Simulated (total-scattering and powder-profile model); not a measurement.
# Pair distribution function of KAlH₄

KAlH₄, orthorhombic, space group Pnma (No. 62), a = 8.823 Å, b = 5.859 Å and c = 7.387 Å. G(r) = 4πr(ρ(r) − ρ₀) was simulated for X-rays from the atoms' positions and thermal motion, cut at Q = 18 Å⁻¹ as a measurement would be.

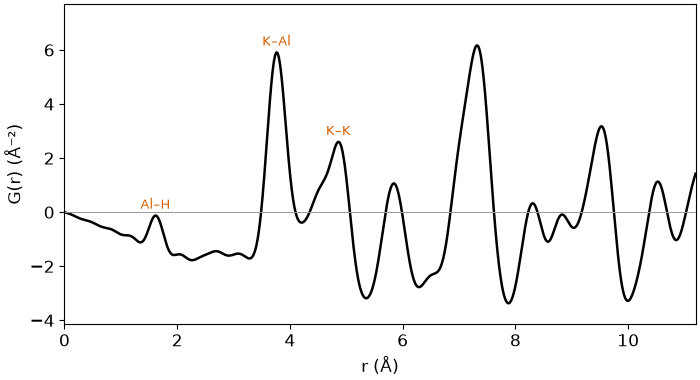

The first peak, at 1.62 Å, comes from Al–H pairs: in the structure Al has four H neighbours at 1.63 Å. Next come H–H pairs at 2.57 to 2.72 Å and K–H pairs at 2.62 to 2.83 Å. Below the first distance there are no pairs, so G(r) falls along −4πρ₀r, here with ρ₀ = 0.063 atoms/Å³; the ripples on that line and between the peaks come from the cut at Q = 18 Å⁻¹. With X-rays a pair counts by the product of its electrons: K–K weighs 361 times as much as H–H.
